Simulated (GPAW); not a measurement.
# Cost against accuracy in the optics of CaMnSn

Settings are changed, step by step, from a base run on CaMnSn.

Main program and level: GPAW 26.7.0; DFT, PBE, plane-wave PAW (GPAW data sets), scalar-relativistic, RPA, optical limit.

### Step 1. Set-up

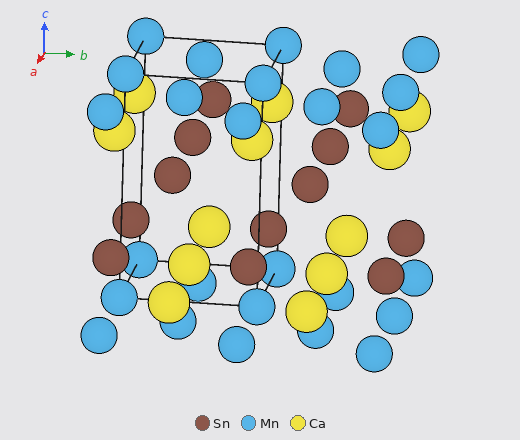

The starting structure, seen slightly off an axis (tin brown, manganese blue, calcium yellow). 2×2×1 cells are drawn. Some periodic images of atoms are drawn too.

### Step 2. Ground state

First the ground state: is it a metal or has it a gap?

This step: DFT, PBE, plane-wave PAW (GPAW data sets), scalar-relativistic, ground state (GPAW 26.7.0).

Input file gs.py:

```python
from ase import Atoms
from ase.dft.bandgap import bandgap
from gpaw import GPAW, PW, FermiDirac

atoms = Atoms(['Sn', 'Sn', 'Mn', 'Mn', 'Ca', 'Ca'],
              cell=[[4.48400000, 0.00000000, 0.00000000],
                    [0.00000000, 4.48400000, 0.00000000],
                    [0.00000000, 0.00000000, 7.50700000]],
              scaled_positions=[[0.50000000, 0.00000000, 0.26300000],
                                [0.00000000, 0.50000000, 0.73700000],
                                [0.50000000, 0.50000000, 0.00000000],
                                [0.00000000, 0.00000000, 0.00000000],
                                [0.50000000, 0.00000000, 0.83200000],
                                [0.00000000, 0.50000000, 0.16800000]],
              pbc=[True, True, True])
atoms.set_initial_magnetic_moments([0.0, 0.0, 4.0, 4.0, 0.0, 0.0])
atoms.calc = GPAW(mode=PW(400), xc='PBE', kpts={'size': (5, 5, 3), 'gamma': True},
                  occupations=FermiDirac(0.05), maxiter=150, txt='gs.txt')
print('energy (eV)', atoms.get_potential_energy())
print('Fermi level (eV)', atoms.calc.get_fermi_level())
print('valence electrons', atoms.calc.get_number_of_electrons())
print('gap (eV)', bandgap(atoms.calc, output=None)[0])
print('direct gap (eV)', bandgap(atoms.calc, direct=True, output=None)[0])
print('moments', atoms.get_magnetic_moments().round(3).tolist())
atoms.calc.write('gs.gpw')
```

The run is started by

```
> OMP_NUM_THREADS=1 python gs.py
```

Numbers of over 12 decimals in the logs are rounded to 6 here.

Log:

```text
__  _  _
 | _ |_)|_||  |
 |__||  | ||/\| - 26.7.0

Versions:
  Python: 3.12.14
  ASE:    3.29.0
  Numpy:  2.5.5
  Scipy:  1.18.1
  Libxc:  7.0.0

Input parameters:
  mode=PW(ecut=400.0),
  kpts=MonkhorstPack(size=(5, 5, 3), gamma=True),
  maxiter=150,
  occupations=Occupations(name='fermi-dirac', width=0.05, fixmagmom=False),
  xc=XC(name='PBE')

Diagonalizing LCAO Hamiltonian
Converting LCAO to pw mode
[...]
|         46 |         7.503 |     0.000 |         7.705 |     0.000 |
|        ... |               |           |               |           |
|         53 |        10.993 |     0.000 |        11.374 |     0.000 |

No gap
No difference between direct/indirect transitions

--- standard output ---
energy (eV) -28.133714
Fermi level (eV) 5.460788
valence electrons 78.0
gap (eV) 0.0
direct gap (eV) 0.0
moments [-0.067, -0.067, 3.011, 3.011, 0.031, 0.031]
[key lines of the parts left out:]
Converged in 16 steps
Free energy:     -28.152646
dipole moment: (-39.915058, -39.915058, -33.402584)  # |e|*Ang
```

The job ended after 99 s (1 thread of Arm Neoverse V2, shared host; peak memory 0.24 GiB).

Read-outs, printed or worked out from the files:

```
energy       : -28.13 eV
Fermi energy : 5.461 eV
electrons    : 78
site moments : -0.067, -0.067, 3.011, 3.011, 0.031, 0.031 μB
```

There are states at the Fermi level within the smearing, so the occupations stay smeared and the carriers get a Drude term.

### Step 3. Bands for the response

The response needs many more empty bands than the density does.

This step: DFT, PBE, plane-wave PAW (GPAW data sets), scalar-relativistic, bands at fixed density (GPAW 26.7.0).

Input file nscf.py:

```python
from ase.dft.bandgap import bandgap
from gpaw import GPAW, FermiDirac

calc = GPAW('gs.gpw').fixed_density(kpts={'size': (8, 8, 6), 'gamma': True}, nbands=67, convergence={'bands': 61},
                                    occupations=FermiDirac(0.05), txt='nscf.txt')
print('gap (eV)', bandgap(calc, output=None)[0])
print('direct gap (eV)', bandgap(calc, direct=True, output=None)[0])
calc.write('full.gpw', mode='all')
```

The run is started by

```
> OMP_NUM_THREADS=1 python nscf.py
```

Log:

```text
Diagonalizing LCAO Hamiltonian
Converting LCAO to pw mode
convergence criteria:
- Maximum integral of absolute [eigenst]ate change: 4e-08 eV^2 / valence electron
maximum number of iterations: 150

SCF iterations
|iter     |      energy | eigst |  dens |  magmom |
|iter:   1||             | +2.07 |       |  +6.2930|
|iter:   2||             | +1.39 |       |  +6.2930|
|iter:   3||             | +0.43 |       |  +6.2930|
[...]
|iter:  12||             | -6.83 |       |  +6.2930|
|iter:  13||             | -7.40 |       |  +6.2930|
|iter:  14||             | -7.87c|       |  +6.2930|
SCF steps: 14
  __  _  _
 | _ |_)|_||  |
 |__||  | ||/\| - 26.7.0

Versions:
  Python: 3.12.14
  ASE:    3.29.0
  Numpy:  2.5.5
  Scipy:  1.18.1
  Libxc:  7.0.0

Input parameters:
  mode=PW(ecut=400.0),
  convergence={'bands': 61},
  gpts=array([21, 21, 35]),
  kpts=MonkhorstPack(size=(8, 8, 6), gamma=True),
  maxiter=150,
  nbands=67,
  occupations=Occupations(name='fermi-dirac', width=0.05, fixmagmom=False),
  parallel={},
  xc=XC(name='PBE')

--- standard output ---
gap (eV) 0.0
direct gap (eV) 0.0
```

The job ended after 7.9 min (1 thread; peak memory 0.6 GiB).

### Step 4. Dielectric function, RPA

Local fields let the induced charge screen the field inside the cell, which as a rule lowers ε, most along directions where the density is uneven.

This step: DFT, PBE, plane-wave PAW (GPAW data sets), scalar-relativistic, RPA, optical limit (GPAW 26.7.0).

Input file df.py:

```python
from gpaw.response.df import DielectricFunction

df = DielectricFunction('full.gpw', frequencies={'type': 'nonlinear', 'domega0': 0.03, 'omega2': 8},
                        ecut=80,
                        eta=0.15,
                        nbands=61,
                        rate=0.05,
                        txt='df.txt')
for direction in ['x', 'z']:
    df.get_dielectric_function(xc='RPA', direction=direction, filename=f'df_{direction}.csv')
```

The run is started by

```
> OMP_NUM_THREADS=1 python df.py
```

Log:

```text
Using integrator: PointIntegrator
NonLinearFrequencyDescriptor(from 0.000 to 90.926 eV, 532 points)
Nonperiodic BCs:  [False False False]
Using integrator: PointIntegrator
NonLinearFrequencyDescriptor(from 0.000 to 90.926 eV, 532 points)
Nonperiodic BCs:  [False False False]
Using integrator: PointIntegrator

Calculating chi0 body with:
    Ground state adapter containing:
    Number of spins: 2
    Number of kpoints: 384
    Number of irreducible kpoints: 60
    Number of completely occupied states: 31
    Number of partially occupied states: 44

[...]
Integral kind: spectral function wings

Calculating drude chi0 with:
    Number of frequency points:532
    Plasma frequency decay rate: 0.05 eV

    Ground state adapter containing:
    Number of spins: 2
    Number of kpoints: 384
    Number of irreducible kpoints: 60
    Number of completely occupied states: 31
    Number of partially occupied states: 44

Symmetries of q_c:
    Direct symmetries (Uq -> q): 8
    Indirect symmetries (TUq -> q): 8
In total 16 allowed symmetries.

60 groups of equivalent kpoints. 84.375% reduction.

Integral kind: intraband
Plasma frequency:
[[3.4 -0.j 0.  +0.j 0.  -0.j]
 [0.  +0.j 3.4 -0.j 0.  +0.j]
 [0.  -0.j 0.  +0.j 2.52+0.j]]
```

Wall time 2.7 min (1 thread); peak memory 1.8 GiB.

The Im ε has structure finer than the step of the table below, so its rows give means over 1 eV, whole bins alone (the curve runs from 0.305 to 10.2 eV). Peaks (eV: height): E ∥ z 2.1: 7.22, 4.0: 7.50.

Sum at mesh points, not converged in k. The Im ε by photon energy; means over each step:

```csv
photon energy (eV),E ∥ x,E ∥ z
1,24.5,12.4
2,10.8,6.62
3,7.32,6.38
4,6.51,6.84
5,5.37,4.32
6,3.93,2.50
7,3.43,2.03
8,2.35,2.11
9,1.81,1.69
```

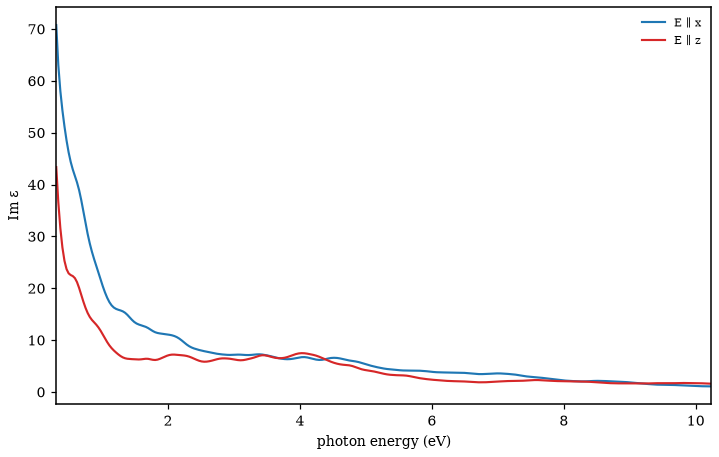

Im ε against photon energy.

### Step 5. Fewer bands

Against step 4, at the same geometry, the band count changes.

How many empty bands does the window need?

df.py: that of step 4 with these lines changed.

```diff
@@ -5,6 +5,6 @@
                         eta=0.15,
-                        nbands=61,
+                        nbands=46,
                         rate=0.05,
                         txt='df.txt')
-for direction in ['x', 'z']:
+for direction in ['x']:
     df.get_dielectric_function(xc='RPA', direction=direction, filename=f'df_{direction}.csv')
```

The run is started by

```
> OMP_NUM_THREADS=1 python df.py
```

Log:

```text
Using integrator: PointIntegrator
NonLinearFrequencyDescriptor(from 0.000 to 84.484 eV, 525 points)
Nonperiodic BCs:  [False False False]
Using integrator: PointIntegrator
NonLinearFrequencyDescriptor(from 0.000 to 84.484 eV, 525 points)
Nonperiodic BCs:  [False False False]
Using integrator: PointIntegrator

Calculating chi0 body with:
    Ground state adapter containing:
    Number of spins: 2
    Number of kpoints: 384
    Number of irreducible kpoints: 60
    Number of completely occupied states: 31
    Number of partially occupied states: 44

[...]
Integral kind: spectral function wings

Calculating drude chi0 with:
    Number of frequency points:525
    Plasma frequency decay rate: 0.05 eV

    Ground state adapter containing:
    Number of spins: 2
    Number of kpoints: 384
    Number of irreducible kpoints: 60
    Number of completely occupied states: 31
    Number of partially occupied states: 44

Symmetries of q_c:
    Direct symmetries (Uq -> q): 8
    Indirect symmetries (TUq -> q): 8
In total 16 allowed symmetries.

60 groups of equivalent kpoints. 84.375% reduction.

Integral kind: intraband
Plasma frequency:
[[3.4 -0.j 0.  +0.j 0.  -0.j]
 [0.  +0.j 3.4 -0.j 0.  +0.j]
 [0.  -0.j 0.  +0.j 2.52+0.j]]
```

Elapsed: 97 s, on 1 thread; peak memory 1.8 GiB.

The runs together. The Im ε by photon energy; read off at these points:

| photon energy (eV) | base run | fewer bands |
| --- | --- | --- |
| 1 | 20.8 | 20.8 |
| 2 | 11.1 | 11.1 |
| 3 | 7.18 | 6.75 |
| 4 | 6.68 | - |
| 5 | 5.36 | - |
| 6 | 3.90 | - |
| 7 | 3.59 | - |
| 8 | 2.23 | - |
| 9 | 1.85 | - |
| 10 | 1.16 | - |

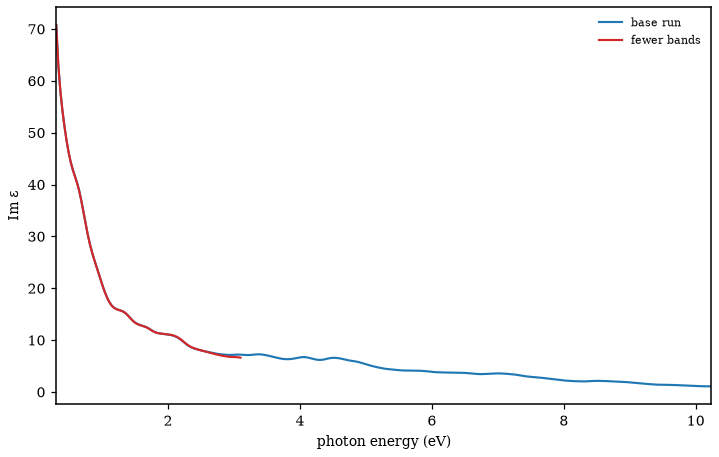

Im ε, plotted against photon energy.

### Step 6. Local-field cutoff, 130 eV

Local fields come from the short-wavelength part of the response; the cutoff sets how many plane waves describe it.

Input file df.py:

```python
from gpaw.response.df import DielectricFunction

df = DielectricFunction('full.gpw', frequencies={'type': 'nonlinear', 'domega0': 0.03, 'omega2': 8},
                        ecut=130,
                        eta=0.15,
                        nbands=61,
                        rate=0.05,
                        txt='df.txt')
for direction in ['z']:
    df.get_dielectric_function(xc='RPA', direction=direction, filename=f'df_{direction}.csv')
```

The run is started by

```
> OMP_NUM_THREADS=1 python df.py
```

Log:

```text
Using integrator: PointIntegrator
NonLinearFrequencyDescriptor(from 0.000 to 90.926 eV, 532 points)
Nonperiodic BCs:  [False False False]
Using integrator: PointIntegrator
NonLinearFrequencyDescriptor(from 0.000 to 90.926 eV, 532 points)
Nonperiodic BCs:  [False False False]
Using integrator: PointIntegrator

Calculating chi0 body with:
    Ground state adapter containing:
    Number of spins: 2
    Number of kpoints: 384
    Number of irreducible kpoints: 60
    Number of completely occupied states: 31
    Number of partially occupied states: 44

[...]
Integral kind: spectral function wings

Calculating drude chi0 with:
    Number of frequency points:532
    Plasma frequency decay rate: 0.05 eV

    Ground state adapter containing:
    Number of spins: 2
    Number of kpoints: 384
    Number of irreducible kpoints: 60
    Number of completely occupied states: 31
    Number of partially occupied states: 44

Symmetries of q_c:
    Direct symmetries (Uq -> q): 8
    Indirect symmetries (TUq -> q): 8
In total 16 allowed symmetries.

60 groups of equivalent kpoints. 84.375% reduction.

Integral kind: intraband
Plasma frequency:
[[3.4 -0.j 0.  +0.j 0.  -0.j]
 [0.  +0.j 3.4 -0.j 0.  +0.j]
 [0.  -0.j 0.  +0.j 2.52+0.j]]
```

The job ended after 4.3 min (1 thread; peak memory 6.4 GiB).

The Im ε has structure finer than the step of the table below, so its rows give means over 0.5 eV, whole bins alone (the curve runs from 0.305 to 10.2 eV). Peaks (eV: height): base run 2.10: 7.22, 4.02: 7.50; local-field cutoff, 130 eV 2.10: 7.20, 4.02: 7.51.

The runs together. Table of Im ε by photon energy; means over each step:

```
photon energy (eV)  base run  local-field cutoff, 130 eV
               1.0      11.3                        11.2
               1.5      6.44                        6.44
               2.0      6.82                        6.81
               2.5      6.26                        6.24
               3.0      6.33                        6.31
               3.5      6.77                        6.76
               4.0      7.18                        7.19
               4.5      5.85                        5.85
               5.0      4.29                        4.29
               5.5      3.22                        3.22
               6.0      2.41                        2.40
               6.5      2.01                        2.00
               7.0      2.01                        2.00
               7.5      2.23                        2.22
               8.0      2.09                        2.09
               8.5      1.86                        1.85
               9.0      1.66                        1.65
               9.5      1.69                        1.69
```

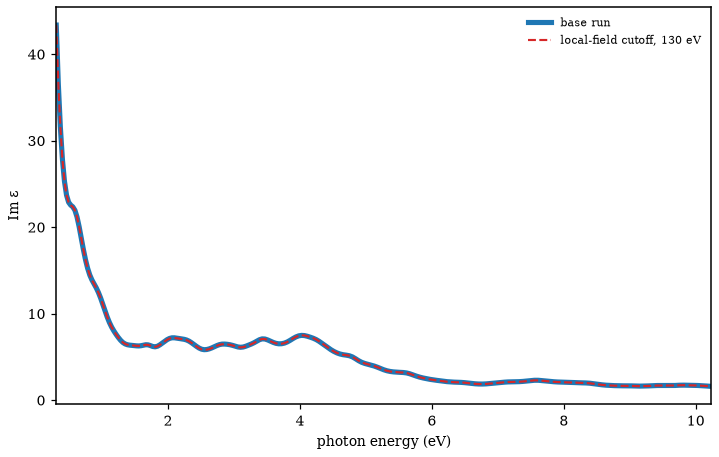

Im ε, plotted against photon energy.

### Step 7. Carrier damping, 0.01 eV

The Drude term's damping is changed.

Input file df.py:

```python
from gpaw.response.df import DielectricFunction

df = DielectricFunction('full.gpw', frequencies={'type': 'nonlinear', 'domega0': 0.03, 'omega2': 8},
                        ecut=80,
                        eta=0.15,
                        nbands=61,
                        rate=0.01,
                        txt='df.txt')
for direction in ['x']:
    df.get_dielectric_function(xc='RPA', direction=direction, filename=f'df_{direction}.csv')
```

The run is started by

```
> OMP_NUM_THREADS=1 python df.py
```

Log:

```text
Using integrator: PointIntegrator
NonLinearFrequencyDescriptor(from 0.000 to 90.926 eV, 532 points)
Nonperiodic BCs:  [False False False]
Using integrator: PointIntegrator
NonLinearFrequencyDescriptor(from 0.000 to 90.926 eV, 532 points)
Nonperiodic BCs:  [False False False]
Using integrator: PointIntegrator

Calculating chi0 body with:
    Ground state adapter containing:
    Number of spins: 2
    Number of kpoints: 384
    Number of irreducible kpoints: 60
    Number of completely occupied states: 31
    Number of partially occupied states: 44

[...]
Integral kind: spectral function wings

Calculating drude chi0 with:
    Number of frequency points:532
    Plasma frequency decay rate: 0.01 eV

    Ground state adapter containing:
    Number of spins: 2
    Number of kpoints: 384
    Number of irreducible kpoints: 60
    Number of completely occupied states: 31
    Number of partially occupied states: 44

Symmetries of q_c:
    Direct symmetries (Uq -> q): 8
    Indirect symmetries (TUq -> q): 8
In total 16 allowed symmetries.

60 groups of equivalent kpoints. 84.375% reduction.

Integral kind: intraband
Plasma frequency:
[[3.4 -0.j 0.  +0.j 0.  -0.j]
 [0.  +0.j 3.4 -0.j 0.  +0.j]
 [0.  -0.j 0.  +0.j 2.52+0.j]]
```

The job ended after 2.3 min (1 thread; peak memory 1.8 GiB).

The runs together. The Im ε by photon energy; read off at these points:

```
photon energy (eV)  base run  carrier damping, 0.01 eV
                 1      20.8                      19.9
                 2      11.1                      11.0
                 3      7.18                      7.15
                 4      6.68                      6.66
                 5      5.36                      5.35
                 6      3.90                      3.89
                 7      3.59                      3.58
                 8      2.23                      2.23
                 9      1.85                      1.85
                10      1.16                      1.16
```

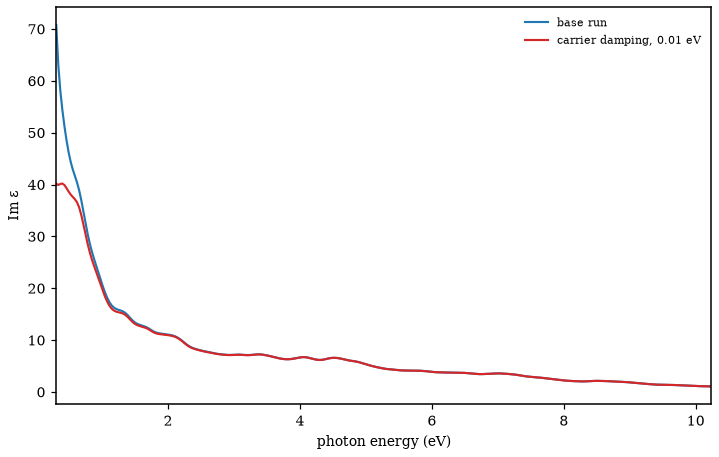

Im ε against photon energy.

### Step 8. Coarser mesh, 6×6×4

A change of the response mesh tests the sum over the zone.

This step: DFT, PBE, plane-wave PAW (GPAW data sets), scalar-relativistic, bands at fixed density (GPAW 26.7.0).

nscf.py: that of step 3 with these lines changed.

```diff
@@ -3,3 +3,3 @@
 
-calc = GPAW('gs.gpw').fixed_density(kpts={'size': (8, 8, 6), 'gamma': True}, nbands=67, convergence={'bands': 61},
+calc = GPAW('gs.gpw').fixed_density(kpts={'size': (6, 6, 4), 'gamma': True}, nbands=67, convergence={'bands': 61},
                                     occupations=FermiDirac(0.05), txt='nscf.txt')
```

The run is started by

```
> OMP_NUM_THREADS=1 python nscf.py
```

Log:

```text
Diagonalizing LCAO Hamiltonian
Converting LCAO to pw mode
convergence criteria:
- Maximum integral of absolute [eigenst]ate change: 4e-08 eV^2 / valence electron
maximum number of iterations: 150

SCF iterations
|iter     |      energy | eigst |  dens |  magmom |
|iter:   1||             | +2.07 |       |  +6.2930|
|iter:   2||             | +1.39 |       |  +6.2930|
|iter:   3||             | +0.43 |       |  +6.2930|
[...]
|iter:  12||             | -6.61 |       |  +6.2930|
|iter:  13||             | -7.23 |       |  +6.2930|
|iter:  14||             | -7.81c|       |  +6.2930|
SCF steps: 14
  __  _  _
 | _ |_)|_||  |
 |__||  | ||/\| - 26.7.0

Versions:
  Python: 3.12.14
  ASE:    3.29.0
  Numpy:  2.5.5
  Scipy:  1.18.1
  Libxc:  7.0.0

Input parameters:
  mode=PW(ecut=400.0),
  convergence={'bands': 61},
  gpts=array([21, 21, 35]),
  kpts=MonkhorstPack(size=(6, 6, 4), gamma=True),
  maxiter=150,
  nbands=67,
  occupations=Occupations(name='fermi-dirac', width=0.05, fixmagmom=False),
  parallel={},
  xc=XC(name='PBE')

--- standard output ---
gap (eV) 0.0
direct gap (eV) 0.0
```

Elapsed: 4 min, on 1 thread; peak memory 0.4 GiB.

### Step 9. Dielectric function on the coarser mesh, 6×6×4

The spectrum is a sum over the zone, so the mesh is the first thing to converge.

This step: DFT, PBE, plane-wave PAW (GPAW data sets), scalar-relativistic, RPA, optical limit (GPAW 26.7.0).

df.py: that of step 7 with these lines changed.

```diff
@@ -6,3 +6,3 @@
                         nbands=61,
-                        rate=0.01,
+                        rate=0.05,
                         txt='df.txt')
```

The run is started by

```
> OMP_NUM_THREADS=1 python df.py
```

Log:

```text
Using integrator: PointIntegrator
NonLinearFrequencyDescriptor(from 0.000 to 90.926 eV, 532 points)
Nonperiodic BCs:  [False False False]
Using integrator: PointIntegrator
NonLinearFrequencyDescriptor(from 0.000 to 90.926 eV, 532 points)
Nonperiodic BCs:  [False False False]
Using integrator: PointIntegrator

Calculating chi0 body with:
    Ground state adapter containing:
    Number of spins: 2
    Number of kpoints: 144
    Number of irreducible kpoints: 30
    Number of completely occupied states: 31
    Number of partially occupied states: 44

[...]
Integral kind: spectral function wings

Calculating drude chi0 with:
    Number of frequency points:532
    Plasma frequency decay rate: 0.05 eV

    Ground state adapter containing:
    Number of spins: 2
    Number of kpoints: 144
    Number of irreducible kpoints: 30
    Number of completely occupied states: 31
    Number of partially occupied states: 44

Symmetries of q_c:
    Direct symmetries (Uq -> q): 8
    Indirect symmetries (TUq -> q): 8
In total 16 allowed symmetries.

30 groups of equivalent kpoints. 79.166667% reduction.

Integral kind: intraband
Plasma frequency:
[[3.38+0.j 0.  +0.j 0.  +0.j]
 [0.  +0.j 3.38+0.j 0.  +0.j]
 [0.  +0.j 0.  +0.j 1.56-0.j]]
```

The job ended after 77 s (1 thread; peak memory 1.8 GiB).

The sum runs over mesh points 0.23 Å⁻¹ apart with no interpolation, so peaks are partly noise of the mesh, and the Drude plasma energy, a sum over the Fermi surface, isn't converged.

The runs together. Table of Im ε by photon energy; read off at these points:

```csv
photon energy (eV),base run,"dielectric function on the coarser mesh, 6×6×4"
0.5,45.8,45.5
1.0,20.8,20.0
1.5,13.4,13.7
2.0,11.1,10.4
2.5,8.01,8.33
3.0,7.18,6.89
3.5,7.07,7.37
4.0,6.68,6.48
4.5,6.59,6.56
5.0,5.36,5.27
5.5,4.22,3.92
6.0,3.90,4.29
6.5,3.68,3.56
7.0,3.59,3.23
7.5,2.92,2.96
8.0,2.23,2.38
8.5,2.15,2.03
9.0,1.85,1.92
9.5,1.39,1.43
10.0,1.16,1.19
```

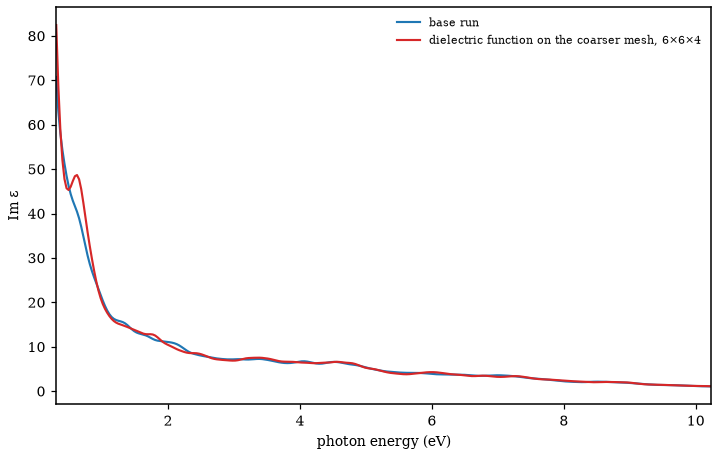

Im ε, plotted against photon energy.

### Step 10. Results

In words: The carriers' damping of 0.05 eV is typed, not computed; it shapes the response at the lowest energies. Spin-orbit coupling is left out although heavy atoms are present. The magnetic state comes from one start and need not be the lowest. The curves end at 10 eV, about where the summed bands run out. In this version of GPAW the matrix elements of the optical limit are incomplete, which can lower ε − 1 by up to a tenth where first-row anions or d states rule, and shift it by more in d metals. GPAW's carrier term has the form −ωp²/(ω + i·rate)², which damps like twice the rate and fails at low energy, so the curves leave the lowest energies out. In the base run the sum runs over mesh points 0.18 Å⁻¹ apart with no interpolation, so peaks are partly noise of the mesh, and the Drude plasma energy, a sum over the Fermi surface, isn't converged.

[Machine, clock and banner lines and Python warnings are left out of the logs.]

[Logs are printed without paths, hosts, clocks, repeated set-up lines and the standing remarks that a program may print on its own settings, such as how far it seeks lower states.]

[Hosts, paths, dates, database ids (printed as entryN), source tags and the programs' standing remarks are cut or masked in the printed files.]
